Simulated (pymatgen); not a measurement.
# Sr₃Fe₂O₅: powder lines when the lattice is scaled

Sr₃Fe₂O₅ in the monoclinic space group C2/m; a = 20.981 Å, b = 3.549 Å, c = 3.924 Å and β = 100.8° (computed by DFT). Kinematic patterns for Cu Kα radiation (1.5418 Å), computed for this cell and for copies with all axes scaled by −2.0 % and +0.5 %.

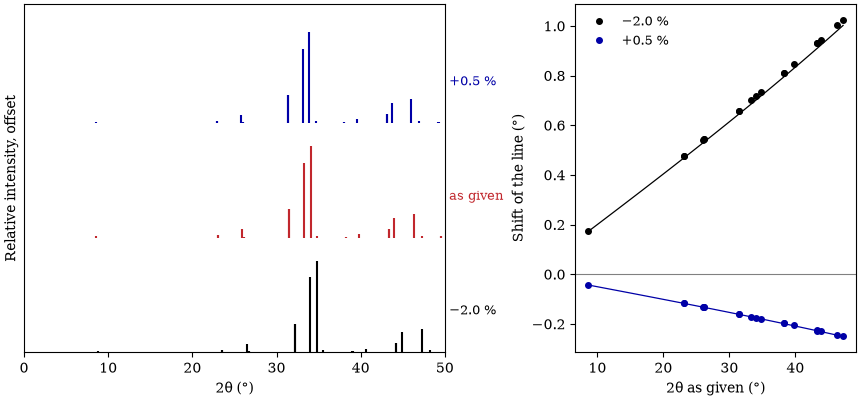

When every axis shrinks by 2.0 %, (200) at 8.58° moves by 0.18° and (910) at 47.23° by 1.02°. Differentiating Bragg's law gives Δ(2θ) = −2 tan θ · Δd/d (the curves on the right), so the same strain shifts lines at high angles most. That's why lattice constants are best taken from them. The structure is taken as given: this run doesn't tell whether it is the form that the compound takes at room conditions.

Wall times of the underlying runs (pymatgen, X-ray powder pattern, Sr3Fe2O5): 3 runs, 1.2 to 1.3 s each, on 1 thread of Intel Xeon 6975P-C (Granite Rapids), shared host.
